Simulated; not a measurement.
Single-point calculation of MgO

The run: single-point calculation of MgO (Fm-3m, 6 atoms in the cell). Method and program: DFT PBEsol, scalar-relativistic, plane waves, PAW, no spin polarisation.

The structure derives from an entry of the Crystallography Open Database. It belongs to a series of runs on one base structure; here: bulk in the cell of the (1 1 1) plane. Figures and captions count atoms from 1; the log counts them from 0 in places.

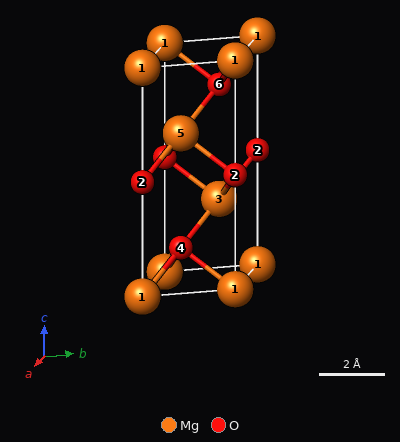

Fig. 1: The structure (ball-and-stick view of the cell of the calculation, seen slightly off an axis; atoms are numbered from 1 in the order of the input). Near neighbours in the crystal (not all of them lie inside the picture): Mg has 6 O at 2.11 Å; O has 6 Mg at 2.11 Å.

**Summary**

```tsv
quantity	value
outcome	converged
space group (tolerance 0.01 Å)	Fm-3m (225)
electrons treated	48
free energy	−7427.6142 eV
Fermi energy	10.304 eV
gap on the k-point mesh	4.62 eV
pressure	−0.01 GPa
largest force (length of the vector)	under 0.001 eV/Å
hardware	2 threads of AMD EPYC (Zen 3), 32 GiB of memory available, shared host
wall time	1.8 s (CPU time 3.5 s)
peak memory	0.42 GiB
```

**Input**
```yaml
crystal:
  lattice:
    - [2.9799310779, 0.0, 0.0]
    - [-1.4899655389, 2.580696015, 0.0]
    - [0.0, 0.0, 7.2993106095]
  atoms:
    - { symbol: Mg, position: [0.0, 0.0, 0.0] }
    - { symbol: O, position: [1.0, 1.0, 0.5] }
    - { symbol: Mg, position: [0.3333333333, 0.6666666667, 0.3333333333] }
    - { symbol: O, position: [0.6666666667, 0.3333333333, 0.1666666667] }
    - { symbol: Mg, position: [0.6666666667, 0.3333333333, 0.6666666667] }
    - { symbol: O, position: [0.3333333333, 0.6666666667, 0.8333333333] }
basis:
  ecutwfc: 420
kpoints:
  mp_grid: { grid: [12, 12, 4] }
hamiltonian:
  xc: pbesol
scf:
  occupations: { method: gaussian, width: 0.05 }
output:
  forces: true
  stress: true
  eigenvalues: true
```

Launch command:
```bash
dft run input.yaml --threads 2 --pin off --max-ram 5120MiB --backend cpu --events-out ev --progress --plain --runs-dir out
```

**The program's output**
```
Engine: dft, x86_64-unknown-linux-gnu
Pseudopotentials: kind: paw
Pseudopotential: Mg, paw, valence charge 10, recommended cutoff 420 eV (normal), Mg.paw
Pseudopotential: O, paw, valence charge 6, recommended cutoff 420 eV (normal), O.paw
Functional definition: PBEsol
  exchange = pbesol_x
  correlation = pbesol_c
Crystal: 6 atoms, lattice volume = 56.134 Å³
Basis set: ecut = 420 eV, 1057 PW (Γ), exchange–correlation on 40×40×100 points (8 copies of the dense FFT grid, shifted against one another)
Bands: 30, of which v1, the nominal top of the filled ones, is band 24 counted from 1 (23 counted from 0)
Symmetry: 36 space group operations
Space group: Fm-3m (ITA 225), of the structure as read, at distance tolerance 3.8e-5 Å
k-points: 69 of 576
Non-local potential: Mg, projectors of the file, l = 0: 3, l = 1: 2, l = 2: 1
Non-local potential: O, projectors of the file, l = 0: 2, l = 1: 2, l = 2: 1
PAW form: soft (Blöchl's): semilocal exchange-correlation on the pseudo side does not see the compensation charge
PAW frozen core: Mg, regenerated for the run's functional, and the local potential with it (the file was generated under x = pbe(κ = 0.804, μ = 0.2195149727645171), c = pbe(β = 0.06672455060314922))
PAW frozen core: O, regenerated for the run's functional, and the local potential with it (the file was generated under x = pbe(κ = 0.804, μ = 0.2195149727645171), c = pbe(β = 0.06672455060314922))
PAW one-centre angular grid: Mg, 110 points (default); XC on 64 Gauss nodes
PAW one-centre angular grid: O, 110 points (default); XC on 64 Gauss nodes
Initial density: superposition of atomic densities (neutral atoms: chi_scale 0, normalization atom), corrected by the library's trained network
Initial wavefunctions: pseudopotential atomic-orbital guess
Functional: x = pbesol(κ = 0.804, μ = 0.12345679012345678), c = pbesol(β = 0.046)
SCF iter   1: F=—  HF=-7427.643267 eV  |F-HF|=—  |Δ(HF+E_count)|=         —  Δρ=1.46e-2  dr2=9.48e-2  ethr=1.77e-3  ⟨swp⟩=6.2  Hψ=8947  notcnv=0  defer=3
preconditioner: auto → Resta (q_TF=auto, 2.658 Å⁻¹)  ε∞=3.4  [insulator: Δε(μ)=4.494 eV  Ē_g=15.686 eV  σ=0.050 eV  W_gap=1.00  n_scr=24 (ndim 8)  ℏωp=24.3 eV  f_vac=0.000  D(μ)=0.00/eV (n_scr^D=0)  ε∞_Penn≈3.4]
SCF iter   2: F=—  HF=-7427.614508 eV  |F-HF|=—  |Δ(HF+E_count)|=   2.88e-2  Δρ=2.34e-3  dr2=1.11e-3  ethr=1.98e-4  ⟨swp⟩=2.0  Hψ=3547  notcnv=0  defer=104
SCF iter   3: F=—  HF=-7427.614209 eV  |F-HF|=—  |Δ(HF+E_count)|=   3.00e-4  Δρ=1.10e-3  dr2=3.50e-4  ethr=2.32e-6  ⟨swp⟩=2.1  Hψ=2889  notcnv=0  defer=36
automatic band count: iteration 3 solves 29 bands in place of 30: the levels show a gap, and the empty bands left out lie too high to hold charge; the band table lists the bands solved (type scf.n_extra_bands for more)
SCF iter   4: F=—  HF=-7427.614203 eV  |F-HF|=—  |Δ(HF+E_count)|=   5.48e-6  Δρ=2.21e-4  dr2=2.39e-5  ethr=7.30e-7  ⟨swp⟩=2.0  Hψ=2931  notcnv=0  defer=36
SCF iter   5: F=—  HF=-7427.614201 eV  |F-HF|=—  |Δ(HF+E_count)|=   1.98e-6  Δρ=3.94e-5  dr2=4.32e-7  ethr=4.98e-8  ⟨swp⟩=2.0  Hψ=2596  notcnv=0  defer=36
SCF iter   6: F=-7427.614201 eV  HF=-7427.614201 eV  |F-HF|=4.57e-8  |Δ(HF+E_count)|=   2.90e-7  Δρ=1.17e-5  dr2=5.51e-8  ethr=2.08e-10  ⟨swp⟩=6.9  Hψ=7860  notcnv=0
SCF 1 converged in 6 iterations: F = -7427.614201 eV  dr2 = 5.51e-8
  greatest PAW one-centre occupation: 1.000 electrons in one spin orbital (limit 2), on the Mg atom at site 4 (counted from 0), in its partial waves of l = 0
```

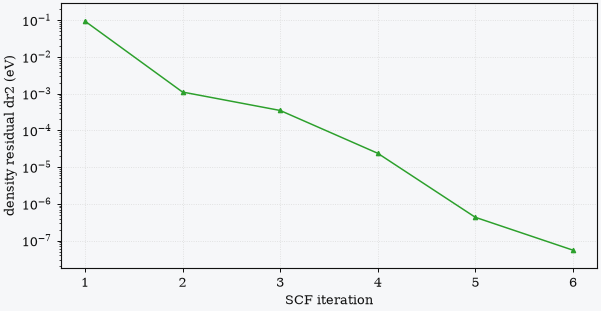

Fig. 2: Convergence of the self-consistent field: density residual dr2 against the SCF iteration. The residual falls at every step.

```
SCF converged after 6 iterations
Free energy (F): -7427.614201 eV
Harris-Foulkes:  -7427.614201 eV  (|F-HF|=4.57e-8)
Internal energy: -7427.614201 eV  (E = F + TS)
E sigma→0 (E₀):  -7427.614201 eV
Fermi energy:    10.304027 eV
--- Per-component energies (eV) ---
  E_band       = -877.315660
  E_kinetic    = 764.814721
  E_local      = -4805.875287  (includes V_loc(G=0)·N_el)
  E_nonlocal   = 431.233345
  E_hartree    = 1658.972489
  E_xc         = -311.697547
  E_vxc        = -401.626065  (∫ρ·V_xc dr)
  E_paw        = -1299.268333  (= ΣΔE_a)
  E_vpaw       = -183.823313  (= ΣTr[D̂ρ^β])
  E_aug_tail   = 0.007546  (compensation charges beyond the density's cutoff)
  E_ewald      = -3866.083587
  E_core_change = 0.282451  (= ΣΔE_core)
  E_smearing   = -0.000000  (= −TS)
  E_closure    = 0.000000  (closes the sum)
  Σ components = -7427.614201   (vs F -7427.614201, Δ=0.00e0)
--- Forces (eV/Å), atoms counted from 1 ---
  atom   1  Mg    -0.00000000     0.00000000     0.00000000
  atom   2  O      0.00000000     0.00000000     0.00000000
  atom   3  Mg     0.00000000     0.00000000     0.00000000
  atom   4  O      0.00000000    -0.00000000     0.00000000
  atom   5  Mg    -0.00000000    -0.00000000     0.00000000
  atom   6  O      0.00000000     0.00000000     0.00000000
  max |Σ_I F_I| component: 9.07e-26 eV/Å
--- Stress (GPa, compression-positive) ---
       -0.012599       0.000000       0.000000
        0.000000      -0.012599       0.000000
       -0.000000       0.000000      -0.013285
  P = ⅓ Tr σ = -0.0128 GPa (-0.128 kbar)
--- Band table (eV; the first three rows and the last of 69) ---
  k-point 0: bands = ["-63.8647", "-63.8581", "-63.8581", "-30.8463", "-30.8463", "-30.7861", "-30.7861", "-30.7861", "-30.7861", "-30.7794", "-30.7794", "-30.7794", "-9.1922", "-8.2294", "-8.2294", "4.2870", "4.2870", "7.4918", "7.4918", "7.4918", "7.4918", "7.9943", "7.9943", "7.9943", "12.6131", "15.5285", "15.5285", "20.1705", "20.1705"]
  k-point 1: bands = ["-63.8641", "-63.8603", "-63.8565", "-30.8624", "-30.8241", "-30.7877", "-30.7877", "-30.7854", "-30.7839", "-30.7839", "-30.7800", "-30.7800", "-9.1147", "-8.5764", "-7.9534", "3.5831", "5.3062", "7.3789", "7.3789", "7.5152", "7.6519", "7.6519", "7.9465", "7.9465", "13.0736", "14.9698", "15.7103", "20.3461", "20.4077"]
  k-point 2: bands = ["-63.8625", "-63.8625", "-63.8559", "-30.8683", "-30.8018", "-30.8018", "-30.7883", "-30.7883", "-30.7816", "-30.7816", "-30.7816", "-30.7816", "-8.8956", "-8.8956", "-7.8468", "3.3299", "6.4651", "6.4651", "7.3381", "7.3381", "7.8187", "7.8187", "7.8187", "7.8187", "14.0416", "14.0416", "15.7354", "20.4748", "21.2956"]
  k-point 68: bands = ["-63.8537", "-63.8537", "-63.8537", "-30.8450", "-30.8450", "-30.8450", "-30.8210", "-30.8210", "-30.8210", "-30.8013", "-30.8013", "-30.8013", "-7.6337", "-7.6337", "-7.6337", "4.3762", "4.3762", "4.3762", "5.5076", "5.5076", "5.5076", "6.7183", "6.7183", "6.7183", "18.4161", "18.4161", "18.4161", "19.7995", "19.7995"]
```

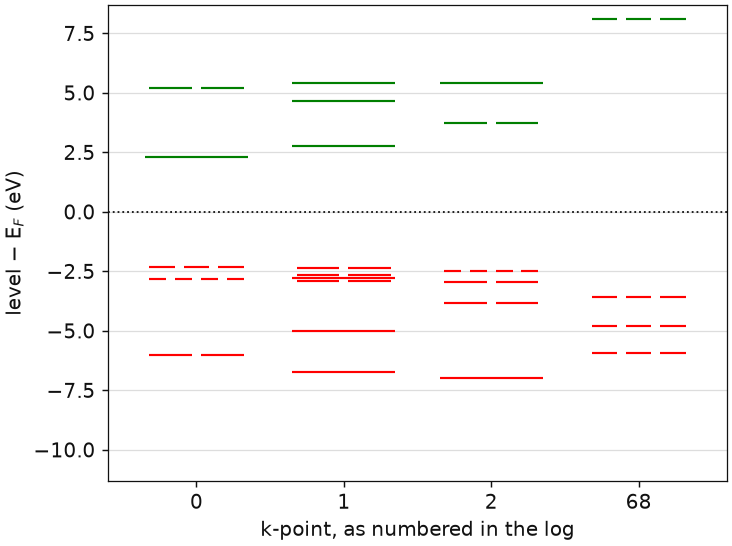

Fig. 3: Kohn–Sham levels near the Fermi level (dotted) at the few k-points that the log prints; levels within 0.02 eV of each other stand side by side. Among these points the highest filled and lowest empty levels are 4.62 eV apart, which is the gap on the mesh.
